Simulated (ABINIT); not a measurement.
# BaLiF3 (Pm-3m): G0W0 in ABINIT against the wavefunction cutoff in GW

How does the gap of BaLiF3 (Pm-3m) converge in the wavefunction cutoff in GW?

Calculated with ABINIT 10.8.3; LDA and many-body steps on it, plane waves.

### Step 1. Starting point

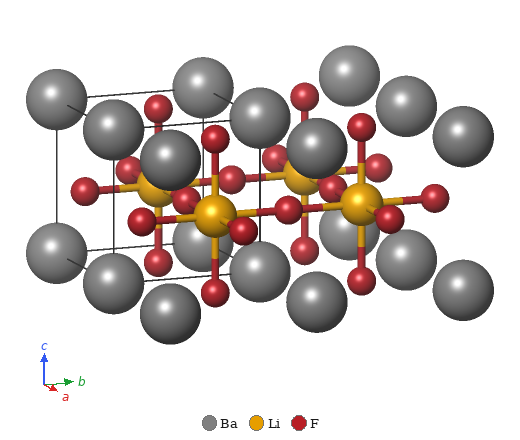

The cell as given, slightly off an axis (barium grey, lithium orange, fluorine red). 2×2×1 cells are drawn. Some periodic images of atoms are drawn too.

The cell and positions are those that the Materials Project relaxed with its own functionals (PBE, PBE+U or r2SCAN), kept fixed. Spin-orbit coupling is left out unless a step names it.

### Step 2. Screening, 2×2×2 mesh, 43 bands, screening to 106.1 eV

This step: ABINIT 10.8.3; RPA screening on LDA, plane waves, norm-conserving pseudopotentials.

The RPA dielectric matrix is built and inverted for each q.

Contents of run.abi:

```
acell 3*1.0 Angstrom
rprim 
  3.988581640000 0.000000000000 0.000000000000
  0.000000000000 3.988581640000 0.000000000000
  0.000000000000 0.000000000000 3.988581640000
ntypat 3
znucl 56 3 9
natom 5
typat 1 2 3 3 3
xred 
  0.000000000000 0.000000000000 0.000000000000
  0.500000000000 0.500000000000 0.500000000000
  0.000000000000 0.500000000000 0.500000000000
  0.500000000000 0.500000000000 0.000000000000
  0.500000000000 0.000000000000 0.500000000000
pp_dirpath "pseudos"
pseudos "Ba.upf, Li.upf, F.upf"
ecut 36
ngkpt 2 2 2
nshiftk 1
shiftk 0 0 0
kptopt 1
chksymbreak 0
istwfk *1
occopt 1
irdwfk 1
optdriver 3
nband 43
ecuteps 3.9
inclvkb 2
awtr 1
symchi 1
ecutwfn 10.8
indata_prefix "in"
outdata_prefix "out"
tmpdata_prefix "tmp"
```

Command:

```
$ OMP_NUM_THREADS=1 mpirun -n 4 abinit run.abi > log
```

Output:

```text
.Version 10.8.3 of ABINIT. v10.8.2 released Aug 2026.

 Symmetries : space group Pm -3 m (#221); Bravais cP (primitive cubic)
[... echo of the input left out ...]
== DATASET  1 ==================================================================
-   mpi_nproc: 4, omp_nthreads: 1 (-1 if OMP is not activated)

--- !DatasetInfo
iteration_state: {dtset: 1, }
dimensions: {natom: 5, nkpt: 4, mband: 43, nsppol: 1, nspinor: 1, nspden: 1, mpw: 739, }
cutoff_energies: {ecut:  10.8, pawecutdg:  -1.0, }
electrons: {nelect:   3.40000000E+01, charge:   0.00000000E+00, occopt:   1.00000000E+00, tsmear:   1.00000000E-02, }

 SCREENING: Calculation of the susceptibility and dielectric matrices

 Based on a program developped by R.W. Godby, V. Olevano, G. Onida, and L. Reining.
 Incorporated in ABINIT by V. Olevano, G.-M. Rignanese, and M. Torrent.
.Using double precision arithmetic ; gwpc =  8

[... cell and pseudopotentials left out ...]
--------------------------------------------------------------------------------

 ==== K-mesh for the wavefunctions ====
 Number of points in the irreducible wedge :     4
[... list of points left out ...]
 Together with 48 symmetry operations and time-reversal symmetry
 yields     8 points in the full Brillouin Zone.

 ==== Q-mesh for the screening function ====
 Number of points in the irreducible wedge :     4
[... list of points left out ...]
 Together with 48 symmetry operations and time-reversal symmetry
 yields     8 points in the full Brillouin Zone.

 setmesh: FFT mesh size selected  =    18x   18x   18
          total number of points  =         5832

 vcoul_init : cutoff-mode = AUXILIARY_FUNCTION
 q-points for optical limit:   1
     1)      0.000010    0.000020    0.000030

- screening: taking advantage of time-reversal symmetry
- Maximum band index for partially occupied states nbvw = 17
- Remaining bands to be divided among processors   nbcw = 26
- Number of bands treated by each node ~6

 Number of electrons calculated from density =   33.5073; Expected =   34.0000
 average of density, n =  0.078250
 r_s =    1.4504
 omega_plasma =   26.9835 [eV]

 calculating chi0 at frequencies [eV] :
  1    0.000000E+00    0.000000E+00
  2    0.000000E+00    2.698355E+01

--------------------------------------------------------------------------------
  q-point number  1        q = ( 0.000000, 0.000000, 0.000000) [r.l.u.]
--------------------------------------------------------------------------------
[... chi0 elements left out ...]
 For q-point:  0.000010 0.000020 0.000030
  dielectric constant =   2.7648
  dielectric constant without local fields =   2.9667

  Average fulfillment of the sum rule on Im[epsilon] for q-point    1 :     27.77  [%]
[... wings left out ...]
  q-point number  2        q = ( 0.500000, 0.000000, 0.000000) [r.l.u.]
--------------------------------------------------------------------------------
[... chi0 elements left out ...]
  Average fulfillment of the sum rule on Im[epsilon] for q-point    2 :     38.78  [%]

 [... 2 further q-points ...]
```

Run time: 3.1 s. Hardware: 4 MPI ranks of Arm Neoverse V1, shared host; peak memory 0.28 GiB; 12 s of CPU time.

Numbers from this step:

```
ε∞ with local fields, on this mesh, along the program's q direction : 2.765
the same without local fields                                       : 2.967
plasma frequency                                                    : 26.98 eV
plane waves in the screening matrix                                 : 171
```

Local fields lower ε∞ by 7 %. On a Γ-centred mesh this coarse the value itself is usually too large, while a short band sum pulls it down.

### Step 3. 10.8 Ha

This step: G0W0 on LDA, plane waves, norm-conserving pseudopotentials.

run.abi: that of step 2 with these lines changed.

```diff
@@ -26,8 +26,15 @@
 irdwfk 1
-optdriver 3
+optdriver 4
 nband 43
+gwcalctyp 0
+ecutsigx 10.8
+symsigma 1
+nkptgw 1
+kptgw 
+  0.0000000000 0.0000000000 0.0000000000
+bdgw 
+  15 19
 ecuteps 3.9
-inclvkb 2
-awtr 1
-symchi 1
+irdscr 1
+ppmodel 1
 ecutwfn 10.8
```

Output:

```text
.Version 10.8.3 of ABINIT. v10.8.2 released Aug 2026.

 Symmetries : space group Pm -3 m (#221); Bravais cP (primitive cubic)
[... echo of the input left out ...]
== DATASET  1 ==================================================================
-   mpi_nproc: 4, omp_nthreads: 1 (-1 if OMP is not activated)

--- !DatasetInfo
iteration_state: {dtset: 1, }
dimensions: {natom: 5, nkpt: 4, mband: 43, nsppol: 1, nspinor: 1, nspden: 1, mpw: 739, }
cutoff_energies: {ecut:  10.8, pawecutdg:  -1.0, }
electrons: {nelect:   3.40000000E+01, charge:   0.00000000E+00, occopt:   1.00000000E+00, tsmear:   1.00000000E-02, }

 SIGMA: Calculation of the GW corrections

 Based on a program developped by R.W. Godby, V. Olevano, G. Onida, and L. Reining.
 Incorporated in ABINIT by V. Olevano, G.-M. Rignanese, and M. Torrent.
.Using double precision arithmetic ; gwpc =  8

[... cell and pseudopotentials left out ...]
--------------------------------------------------------------------------------

 ==== K-mesh for the wavefunctions ====
 Number of points in the irreducible wedge :     4
[... list of points left out ...]
 Together with 48 symmetry operations and time-reversal symmetry
 yields     8 points in the full Brillouin Zone.

 ==== Q-mesh for screening function ====
 Number of points in the irreducible wedge :     4
[... list of points left out ...]
 Together with 48 symmetry operations and time-reversal symmetry
 yields     8 points in the full Brillouin Zone.

 vcoul_init : cutoff-mode = AUXILIARY_FUNCTION
 q-points for optical limit:   1
     1)      0.000010    0.000020    0.000030
 setmesh: FFT mesh size selected  =    24x   24x   24
          total number of points  =        13824

 Number of electrons calculated from density =   33.5073; Expected =   34.0000
 average of density, n =  0.078250
 r_s =    1.4504
 omega_plasma =   26.9835 [eV]

 === KS Band Gaps ===
  >>>> For spin  1
   Minimum direct gap =   6.5504 [eV], located at k-point      :   0.0000  0.0000  0.0000
   Fundamental gap    =   6.5504 [eV], Top of valence bands at :   0.0000  0.0000  0.0000
                                       Bottom of conduction at :   0.0000  0.0000  0.0000
 SIGMA fundamental parameters:
 PLASMON POLE MODEL  1
 number of plane-waves for SigmaX                  739
 number of plane-waves for SigmaC and W            171
 number of plane-waves for wavefunctions           739
 number of bands                                    43
 number of independent spin polarizations            1
 number of spinorial components                      1
 number of k-points in IBZ                           4
 number of q-points in IBZ                           4
 number of symmetry operations                      48
 number of k-points in BZ                            8
 number of q-points in BZ                            8
 number of frequencies for dSigma/dE                 9
 frequency step for dSigma/dE [eV]                0.25
 number of omega for Sigma on real axis              0
 max omega for Sigma on real axis  [eV]           0.00
 zcut for avoiding poles [eV]                     0.10

 EPSILON^-1 parameters (SCR file):
 dimension of the eps^-1 matrix on file            171
 dimension of the eps^-1 matrix used               171
 number of plane-waves for wavefunctions           739
 number of bands                                    43
 number of q-points in IBZ                           4
 number of frequencies                               2
 number of real frequencies                          1
 number of imag frequencies                          1

 matrix elements of self-energy operator (all in [eV])

 Perturbative Calculation

--- !SelfEnergy_ee
iteration_state: {dtset: 1, }
kpoint     : [   0.000,    0.000,    0.000, ]
spin       : 1
KS_gap     :    6.550
QP_gap     :    9.778
Delta_QP_KS:    3.228
data: !SigmaeeData |
     Band     E0 <VxcDFT>   SigX SigC(E0)      Z dSigC/dE  Sig(E)    E-E0       E
       15   1.789 -20.869 -26.985   4.864   0.817  -0.224 -21.892  -1.023   0.766
       16   1.789 -20.869 -26.985   4.864   0.817  -0.224 -21.892  -1.023   0.766
       17   1.789 -20.869 -26.985   4.864   0.817  -0.224 -21.892  -1.023   0.766
       18   8.340 -10.222  -4.922  -2.794   0.880  -0.137  -8.017   2.205  10.545
       19   8.340 -10.222  -4.922  -2.794   0.880  -0.137  -8.017   2.205  10.545

== END DATASET(S) ==============================================================
================================================================================

 -outvars: echo values of variables after computation  --------
           etotal      0.0000000000E+00
            nband          43
             nkpt           4
          spgroup         221
 [... the other variables as echoed above ...]

 Calculation completed.
```

Run time: 2.9 s. Hardware: 4 MPI ranks; peak memory 0.08 GiB; 11 s of CPU time.

Numbers from this step:

* G0W0 gap on the points computed: 9.779 eV
* starting gap on the mesh: 6.550 eV
* k of the valence top: 0, 0, 0
* k of the conduction bottom: 0, 0, 0
* Z at the valence top: 0.817
* Z at the conduction bottom: 0.88
* least direct G0W0 gap on the computed points: 9.779 eV

### Step 4. Screening, 2×2×2 mesh, 43 bands, screening to 106.1 eV

This step: RPA screening on LDA, plane waves, norm-conserving pseudopotentials.

run.abi: that of step 3 with these lines changed.

```diff
@@ -26,16 +26,9 @@
 irdwfk 1
-optdriver 4
+optdriver 3
 nband 43
-gwcalctyp 0
-ecutsigx 10.8
-symsigma 1
-nkptgw 1
-kptgw 
-  0.0000000000 0.0000000000 0.0000000000
-bdgw 
-  15 19
 ecuteps 3.9
-irdscr 1
-ppmodel 1
-ecutwfn 10.8
+inclvkb 2
+awtr 1
+symchi 1
+ecutwfn 18
 indata_prefix "in"
```

Output:

```text
.Version 10.8.3 of ABINIT. v10.8.2 released Aug 2026.

 Symmetries : space group Pm -3 m (#221); Bravais cP (primitive cubic)
[... echo of the input left out ...]
== DATASET  1 ==================================================================
-   mpi_nproc: 4, omp_nthreads: 1 (-1 if OMP is not activated)

--- !DatasetInfo
iteration_state: {dtset: 1, }
dimensions: {natom: 5, nkpt: 4, mband: 43, nsppol: 1, nspinor: 1, nspden: 1, mpw: 1596, }
cutoff_energies: {ecut:  18.0, pawecutdg:  -1.0, }
electrons: {nelect:   3.40000000E+01, charge:   0.00000000E+00, occopt:   1.00000000E+00, tsmear:   1.00000000E-02, }

 SCREENING: Calculation of the susceptibility and dielectric matrices

 Based on a program developped by R.W. Godby, V. Olevano, G. Onida, and L. Reining.
 Incorporated in ABINIT by V. Olevano, G.-M. Rignanese, and M. Torrent.
.Using double precision arithmetic ; gwpc =  8

[... cell and pseudopotentials left out ...]
--------------------------------------------------------------------------------

 ==== K-mesh for the wavefunctions ====
 Number of points in the irreducible wedge :     4
[... list of points left out ...]
 Together with 48 symmetry operations and time-reversal symmetry
 yields     8 points in the full Brillouin Zone.

 ==== Q-mesh for the screening function ====
 Number of points in the irreducible wedge :     4
[... list of points left out ...]
 Together with 48 symmetry operations and time-reversal symmetry
 yields     8 points in the full Brillouin Zone.

 setmesh: FFT mesh size selected  =    24x   24x   24
          total number of points  =        13824

 vcoul_init : cutoff-mode = AUXILIARY_FUNCTION
 q-points for optical limit:   1
     1)      0.000010    0.000020    0.000030

- screening: taking advantage of time-reversal symmetry
- Maximum band index for partially occupied states nbvw = 17
- Remaining bands to be divided among processors   nbcw = 26
- Number of bands treated by each node ~6

 Number of electrons calculated from density =   33.9429; Expected =   34.0000
 average of density, n =  0.079268
 r_s =    1.4441
 omega_plasma =   27.1584 [eV]

 calculating chi0 at frequencies [eV] :
  1    0.000000E+00    0.000000E+00
  2    0.000000E+00    2.715838E+01

--------------------------------------------------------------------------------
  q-point number  1        q = ( 0.000000, 0.000000, 0.000000) [r.l.u.]
--------------------------------------------------------------------------------
[... chi0 elements left out ...]
 For q-point:  0.000010 0.000020 0.000030
  dielectric constant =   2.6672
  dielectric constant without local fields =   2.8676

  Average fulfillment of the sum rule on Im[epsilon] for q-point    1 :     27.95  [%]
[... wings left out ...]
  q-point number  2        q = ( 0.500000, 0.000000, 0.000000) [r.l.u.]
--------------------------------------------------------------------------------
[... chi0 elements left out ...]
  Average fulfillment of the sum rule on Im[epsilon] for q-point    2 :     38.89  [%]

 [... 2 further q-points ...]
```

The job ended after 3.7 s (4 MPI ranks; peak memory 0.37 GiB; 15 s of CPU time).

Numbers from this step:

```yaml
eps_infinity_with_local_fields_on_this_mesh_along_the_program_s_q_direction: 2.667
the_same_without_local_fields: 2.868
plasma_frequency: 27.16 eV
plane_waves_in_the_screening_matrix: 171
```

### Step 5. 18 Ha

The self-energy is evaluated for the states that the input lists, and the levels follow from it, in one-shot runs by the linearised quasiparticle equation.

This step: G0W0 on LDA, plane waves, norm-conserving pseudopotentials.

run.abi: that of step 4 with these lines changed.

```diff
@@ -26,8 +26,15 @@
 irdwfk 1
-optdriver 3
+optdriver 4
 nband 43
+gwcalctyp 0
+ecutsigx 18
+symsigma 1
+nkptgw 1
+kptgw 
+  0.0000000000 0.0000000000 0.0000000000
+bdgw 
+  15 19
 ecuteps 3.9
-inclvkb 2
-awtr 1
-symchi 1
+irdscr 1
+ppmodel 1
 ecutwfn 18
```

Output:

```text
.Version 10.8.3 of ABINIT. v10.8.2 released Aug 2026.

 Symmetries : space group Pm -3 m (#221); Bravais cP (primitive cubic)
[... echo of the input left out ...]
== DATASET  1 ==================================================================
-   mpi_nproc: 4, omp_nthreads: 1 (-1 if OMP is not activated)

--- !DatasetInfo
iteration_state: {dtset: 1, }
dimensions: {natom: 5, nkpt: 4, mband: 43, nsppol: 1, nspinor: 1, nspden: 1, mpw: 1596, }
cutoff_energies: {ecut:  18.0, pawecutdg:  -1.0, }
electrons: {nelect:   3.40000000E+01, charge:   0.00000000E+00, occopt:   1.00000000E+00, tsmear:   1.00000000E-02, }

 SIGMA: Calculation of the GW corrections

 Based on a program developped by R.W. Godby, V. Olevano, G. Onida, and L. Reining.
 Incorporated in ABINIT by V. Olevano, G.-M. Rignanese, and M. Torrent.
.Using double precision arithmetic ; gwpc =  8

[... cell and pseudopotentials left out ...]
--------------------------------------------------------------------------------

 ==== K-mesh for the wavefunctions ====
 Number of points in the irreducible wedge :     4
[... list of points left out ...]
 Together with 48 symmetry operations and time-reversal symmetry
 yields     8 points in the full Brillouin Zone.

 ==== Q-mesh for screening function ====
 Number of points in the irreducible wedge :     4
[... list of points left out ...]
 Together with 48 symmetry operations and time-reversal symmetry
 yields     8 points in the full Brillouin Zone.

 vcoul_init : cutoff-mode = AUXILIARY_FUNCTION
 q-points for optical limit:   1
     1)      0.000010    0.000020    0.000030
 setmesh: FFT mesh size selected  =    30x   30x   30
          total number of points  =        27000

 Number of electrons calculated from density =   33.9429; Expected =   34.0000
[...]
number of q-points in IBZ                           4
 number of symmetry operations                      48
 number of k-points in BZ                            8
 number of q-points in BZ                            8
 number of frequencies for dSigma/dE                 9
 frequency step for dSigma/dE [eV]                0.25
 number of omega for Sigma on real axis              0
 max omega for Sigma on real axis  [eV]           0.00
 zcut for avoiding poles [eV]                     0.10

 EPSILON^-1 parameters (SCR file):
 dimension of the eps^-1 matrix on file            171
 dimension of the eps^-1 matrix used               171
 number of plane-waves for wavefunctions          1551
 number of bands                                    43
 number of q-points in IBZ                           4
 number of frequencies                               2
 number of real frequencies                          1
 number of imag frequencies                          1

 matrix elements of self-energy operator (all in [eV])

 Perturbative Calculation

--- !SelfEnergy_ee
iteration_state: {dtset: 1, }
kpoint     : [   0.000,    0.000,    0.000, ]
spin       : 1
KS_gap     :    6.550
QP_gap     :   10.065
Delta_QP_KS:    3.515
data: !SigmaeeData |
     Band     E0 <VxcDFT>   SigX SigC(E0)      Z dSigC/dE  Sig(E)    E-E0       E
       15   1.789 -22.294 -29.342   5.409   0.803  -0.245 -23.609  -1.316   0.474
       16   1.789 -22.294 -29.342   5.409   0.803  -0.245 -23.609  -1.316   0.474
       17   1.789 -22.294 -29.342   5.409   0.803  -0.245 -23.609  -1.316   0.474
       18   8.340 -10.221  -4.959  -2.765   0.881  -0.135  -8.022   2.199  10.539
       19   8.340 -10.221  -4.959  -2.765   0.881  -0.135  -8.022   2.199  10.539

== END DATASET(S) ==============================================================
================================================================================

 -outvars: echo values of variables after computation  --------
           etotal      0.0000000000E+00
            nband          43
             nkpt           4
          spgroup         221
 [... the other variables as echoed above ...]

 Calculation completed.
```

It took 3 s on 4 MPI ranks; peak memory 0.28 GiB.

Numbers from this step:

- G0W0 gap on the points computed: 10.06 eV
- starting gap on the mesh: 6.550 eV
- k of the valence top: 0, 0, 0
- k of the conduction bottom: 0, 0, 0
- Z at the valence top: 0.803
- Z at the conduction bottom: 0.881
- least direct G0W0 gap on the computed points: 10.06 eV

The gap on the mesh goes from 6.55 eV to 10.06 eV, a correction of +3.51 eV.

### Step 6. Screening, 2×2×2 mesh, 43 bands, screening to 106.1 eV

This step: RPA screening on LDA, plane waves, norm-conserving pseudopotentials.

run.abi: that of step 5 with these lines changed.

```diff
@@ -26,16 +26,9 @@
 irdwfk 1
-optdriver 4
+optdriver 3
 nband 43
-gwcalctyp 0
-ecutsigx 18
-symsigma 1
-nkptgw 1
-kptgw 
-  0.0000000000 0.0000000000 0.0000000000
-bdgw 
-  15 19
 ecuteps 3.9
-irdscr 1
-ppmodel 1
-ecutwfn 18
+inclvkb 2
+awtr 1
+symchi 1
+ecutwfn 27
 indata_prefix "in"
```

Output:

```text
.Version 10.8.3 of ABINIT. v10.8.2 released Aug 2026.

 Symmetries : space group Pm -3 m (#221); Bravais cP (primitive cubic)
[... echo of the input left out ...]
== DATASET  1 ==================================================================
-   mpi_nproc: 4, omp_nthreads: 1 (-1 if OMP is not activated)

--- !DatasetInfo
iteration_state: {dtset: 1, }
dimensions: {natom: 5, nkpt: 4, mband: 43, nsppol: 1, nspinor: 1, nspden: 1, mpw: 2897, }
cutoff_energies: {ecut:  27.0, pawecutdg:  -1.0, }
[...]
--------------------------------------------------------------------------------
[... chi0 elements left out ...]
 For q-point:  0.000010 0.000020 0.000030
  dielectric constant =   2.6417
  dielectric constant without local fields =   2.8412

  Average fulfillment of the sum rule on Im[epsilon] for q-point    1 :     27.99  [%]
[... wings left out ...]
  q-point number  2        q = ( 0.500000, 0.000000, 0.000000) [r.l.u.]
--------------------------------------------------------------------------------
[... chi0 elements left out ...]
  Average fulfillment of the sum rule on Im[epsilon] for q-point    2 :     38.93  [%]

 [... 2 further q-points ...]
```

The job ended after 4 s (4 MPI ranks; peak memory 0.41 GiB).

This step gave:

```yaml
eps_infinity_with_local_fields_on_this_mesh_along_the_program_s_q_direction: 2.642
the_same_without_local_fields: 2.841
plasma_frequency: 27.18 eV
plane_waves_in_the_screening_matrix: 171
```

(Continued in part 2 of 2.)

[Paths, hosts, dates, memory and timing lines, banners, echoed tables and standing remarks are left out of the program output.]

[Logs are printed without paths, hosts, clocks, repeated set-up lines and the standing remarks that a program may print on its own settings, such as how far it seeks lower states.]

[Runs of the session that timed out or met a known fault of the program may be left out.]

[Hosts, paths, dates, database ids (printed as entryN), source tags and the programs' standing remarks are cut or masked in the printed files.]

[G0W0 gaps are taken among the corrected bands and points alone; a level outside them can change the order at an edge.]

[Where the unnamed code stands beside ABINIT at settings called matched, ABINIT's density can come from a denser mesh and the files from another edition; pairs whose starting gaps differed by over 0.03 eV were left out, so agreement reads better than it is.]
